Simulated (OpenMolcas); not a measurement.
**How basis sets differ on CH3Cl (SMILES CCl)**

CH3Cl has 5 atoms, charge 0, and is taken as a singlet. SMILES: `CCl`. The coordinates come from a PBE0-D4/def2-TZVP relaxation.

```csv
atom,x (Å),y (Å),z (Å)
C,-0.1209,0.0100,0.0513
Cl,1.4694,-0.2908,-0.6725
H,-0.2848,-0.7154,0.8447
H,-0.8800,-0.0971,-0.7201
H,-0.1338,1.0197,0.4551
```

Each level gives the dipole moment (D). The values are calculated.

**The experiment to reproduce.** NIST CCCBDB gives the dipole moment of the gas as 1.87 D.

| level | kind | program | value (D) | computed − measured | CPU time |
| --- | --- | --- | --- | --- | --- |
| B3PW91/def2-SV(P) | global hybrid | OpenMolcas | 1.87 | 0.00 | 3.1 s |
| B3PW91/def2-SVP | global hybrid | OpenMolcas | 1.87 | 0.00 | 3.3 s |
| B3PW91/def2-TZVP | global hybrid | OpenMolcas | 1.91 | +0.04 | 7.7 s |
| B3PW91/def2-TZVPP | global hybrid | OpenMolcas | 1.90 | +0.03 | 16 s |
| B3PW91/def2-QZVPP (RICD fitting) | global hybrid | OpenMolcas | 1.91 | +0.04 | 37 s |

Nearest: B3PW91/def2-SV(P) (0.00 D), B3PW91/def2-SVP (0.00 D); farthest: B3PW91/def2-TZVP (+0.04 D). The measured dipole is a vibrational average, so differences of a few hundredths of a debye mean little. CPU times are rough (shared hosts): they show what a rung costs within a factor of a few.

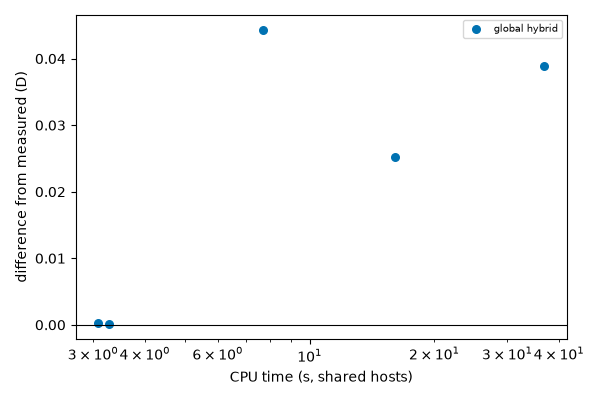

Difference from the measured value against processor time, one point a level.

Hardware for the timed runs behind this: one thread of Arm Neoverse V1. The machines were shared with other jobs.
